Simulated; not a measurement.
## GaP: 6 runs along one coordinate

System: GaP (C222₁, 4 atoms in the cell).
Method: DFT LDA, scalar-relativistic, plane waves, PAW, PAW set soft_1, no spin polarisation.

The 6 runs differ only in the geometry, by a strain of the cell at fixed fractional positions. Against run 4, the strain is εxx = −0.5 η, εyy = η and εzz = −0.5 η. The structure derives from an entry of the Crystallography Open Database.

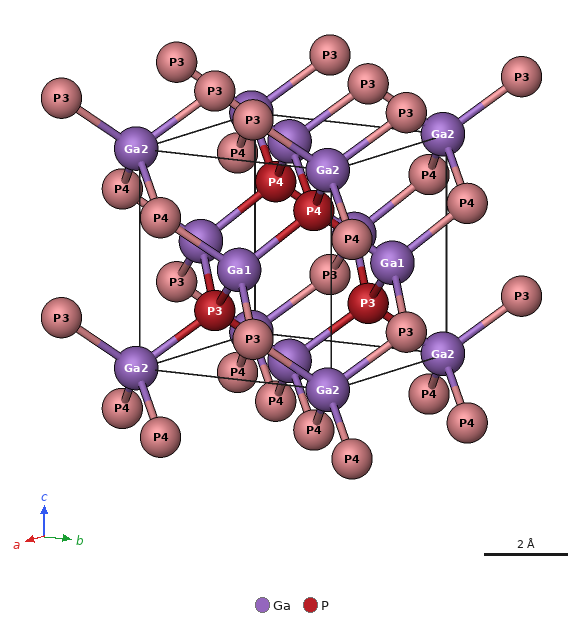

Figure 1. The structure of run 4 (ball-and-stick view of the cell 2 times as large as that of the calculation, set on its symmetry axes, seen at an oblique angle; neighbours outside the cell are drawn fainter; atoms are numbered from 1 in the order of the input).

## Input of run 4
```yaml
crystal:
  lattice:
    - [0.0, -2.6957057126, -2.6957057126]
    - [0.0, 2.6957057126, -2.6957057126]
    - [5.3914114251, 0.0, 0.0]
  atoms:
    - { symbol: Ga, position: [0.5186036628, 0.5186036628, 0.5] }
    - { symbol: Ga, position: [-0.0186036628, -0.0186036628, 0.0] }
    - { symbol: P, position: [1.0143023182, 0.4856976818, 0.25] }
    - { symbol: P, position: [0.4856976818, 0.0143023182, 0.75] }
basis:
  ecutwfc: 420
kpoints:
  mp_grid: { grid: [8, 8, 6] }
hamiltonian:
  xc: lda
  pseudopotentials: { kind: paw, paw: { folder: soft_1 } }
scf:
  occupations: { method: gaussian, width: 0.05 }
output:
  forces: true
  stress: true
  eigenvalues: true
```

Command:
```bash
dft run input.yaml --threads 1 --pin off --max-ram 2048MiB --backend cpu --events-out ev --progress --plain --runs-dir out
```

Run 2 differs from it as follows:
```diff
-    - [0.0, -2.6957057126, -2.6957057126]
-    - [0.0, 2.6957057126, -2.6957057126]
-    - [5.3914114251, 0.0, 0.0]
+    - [0.0, -2.5698162558, -2.758650441]
+    - [0.0, 2.5698162558, -2.758650441]
+    - [5.5173008819, 0.0, 0.0]
```

## Results, with one run withheld

```csv
run,strain parameter η (%),"free energy per atom, from the lowest run given (meV)",pressure (GPa),gap on the mesh (eV)
1,−7.0000,32.10,−0.07,0.45
2,−4.6700,?,?,?
3,−2.3300,3.84,−0.17,1.10
4,0.0000,0.00,−0.20,1.38
5,4.6700,16.60,−0.19,1.05
6,7.0000,38.33,−0.13,0.88
```

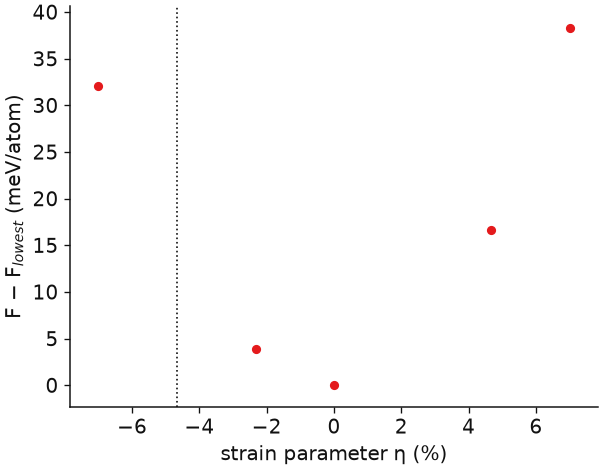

Figure 2. Free energy per atom of the runs given; the dotted line marks run 2.

Estimate the energy of run 2 from the others.

A cubic polynomial in the coordinate, fitted to the 5 runs given, misses them by at most 0.02 meV per atom. With x = η − 0.4680, it reads F = 0.17443 + 0.66913 x + 0.73135 x² + 0.0092763 x³ (meV per atom). At run 2 it gives 14.79 meV per atom, and the run itself gives 14.84. The fit has its minimum at η = 0.0065 %. The gap on the mesh lies between 0.45 eV (run 1) and 1.38 eV (run 4); run 2 has 0.77 eV. These are gaps of this functional on this mesh, which can miss the band edges; they aren't the measured gap.

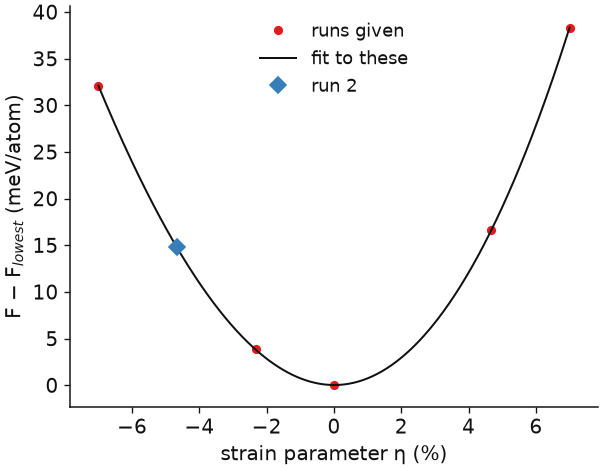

Figure 3. The fit and the withheld run.

## Output, shortened to warnings, some set-up lines, iterations and results (run 2)
```
Warning: [file] the record states the generating functional pbe (its physics header spells it `PBE`), which answers neither for hamiltonian.xc's functional nor for the lda family's — results may be inconsistent (PPs are generated against a specific XC)
Warning: [file] the record states the generating functional pbe (its physics header spells it `PBE`), which answers neither for hamiltonian.xc's functional nor for the lda family's — results may be inconsistent (PPs are generated against a specific XC)
Basis set: ecut = 420 eV, 1551 PW (Γ)
Symmetry: 4 space group operations
k-points: 84 of 384 (time reversal used)
Initial density: superposition of atomic densities (chi_scale 0.1, normalization cell, long waves kept (reshape's long-wave potential 0.00 eV rms))
[...]
SCF iter   1: F=—  HF=-8867.845290 eV  |F-HF|=—  |Δ(HF+E_count)|=         —  Δρ=4.48e-2  dr2=1.33e0  ethr=3.10e-3  ⟨swp⟩=7.2  Hψ=10048  notcnv=0
SCF iter   2: F=—  HF=-8867.556186 eV  |F-HF|=—  |Δ(HF+E_count)|=   2.89e-1  Δρ=2.54e-2  dr2=3.90e-1  ethr=3.10e-3  ⟨swp⟩=2.0  Hψ=2861  notcnv=0
SCF iter   3: F=—  HF=-8867.469710 eV  |F-HF|=—  |Δ(HF+E_count)|=   8.65e-2  Δρ=4.84e-3  dr2=1.85e-2  ethr=1.08e-3  ⟨swp⟩=3.1  Hψ=3707  notcnv=0
SCF iter   4: F=—  HF=-8867.451889 eV  |F-HF|=—  |Δ(HF+E_count)|=   1.78e-2  Δρ=2.04e-3  dr2=4.29e-3  ethr=5.13e-5  ⟨swp⟩=2.0  Hψ=3700  notcnv=0
SCF iter   5: F=—  HF=-8867.450798 eV  |F-HF|=—  |Δ(HF+E_count)|=   1.09e-3  Δρ=8.15e-4  dr2=5.10e-4  ethr=1.19e-5  ⟨swp⟩=2.0  Hψ=3568  notcnv=0
SCF iter   6: F=—  HF=-8867.450983 eV  |F-HF|=—  |Δ(HF+E_count)|=   1.86e-4  Δρ=9.78e-5  dr2=7.77e-6  ethr=1.42e-6  ⟨swp⟩=2.7  Hψ=3432  notcnv=0
SCF iter   7: F=—  HF=-8867.450987 eV  |F-HF|=—  |Δ(HF+E_count)|=   3.63e-6  Δρ=2.07e-5  dr2=1.45e-7  ethr=2.16e-8  ⟨swp⟩=2.9  Hψ=3268  notcnv=0
SCF iter   8: F=-8867.450987 eV  HF=-8867.450987 eV  |F-HF|=3.29e-9  |Δ(HF+E_count)|=   3.40e-7  Δρ=3.60e-6  dr2=8.19e-9  ethr=2.78e-10  ⟨swp⟩=6.8  Hψ=9135  notcnv=0
SCF 1 converged in 8 iterations: F = -8867.450987 eV  dr2 = 8.19e-9
SCF converged after 8 iterations
Free energy (F): -8867.450987 eV
Harris-Foulkes:  -8867.450987 eV  (|F-HF|=3.29e-9)
Internal energy: -8867.450987 eV  (E = F + TS)
E sigma→0 (E₀):  -8867.450987 eV
Fermi energy:    7.868571 eV
--- Per-component energies (eV) ---
  E_band       = -116.312379
  E_kinetic    = 364.023347
  E_local      = -3310.408765  (includes V_loc(G=0)·N_el)
  E_nonlocal   = -114.670166
  E_hartree    = 2009.630115
  E_xc         = -271.794391
  E_vxc        = -237.043397  (∫ρ·V_xc dr)
  E_paw        = -4890.033992  (= ΣΔE_a)
  E_vpaw       = -837.470657  (= ΣTr[D̂ρ^β])
  E_aug_tail   = -0.000412  (compensation charges beyond the density's cutoff)
  E_ewald      = -2657.888390
  E_core_change = 3.691666  (= ΣΔE_core)
  E_smearing   = -0.000000  (= −TS)
  E_closure    = 0.000000  (closes the sum)
  Σ components = -8867.450987   (vs F -8867.450987, Δ=0.00e0)
--- Forces (eV/Å), atoms counted from 1 ---
  atom   1  Ga    -0.00000000    -0.00000000     0.33313104
  atom   2  Ga     0.00000000     0.00000000    -0.33313104
  atom   3  P      0.00000000    -0.00690304     0.00000000
  atom   4  P     -0.00000000     0.00690304     0.00000000
  max |Σ_I F_I| component: 4.72e-16 eV/Å
--- Stress (GPa, compression-positive) ---
       -1.712252       0.000000      -0.000000
        0.000000       3.140015      -0.000000
       -0.000000      -0.000000      -1.796365
  P = ⅓ Tr σ = -0.1229 GPa (-1.229 kbar)
```

The program warns: the PAW datasets were made with another functional.

Run times: 6 timed runs behind this (LDA single point; inputs of 4 atoms) took 27 to 28 s of wall time each (median 27 s), on one thread of Arm Neoverse N1. The hosts were shared, and the program was a development build.
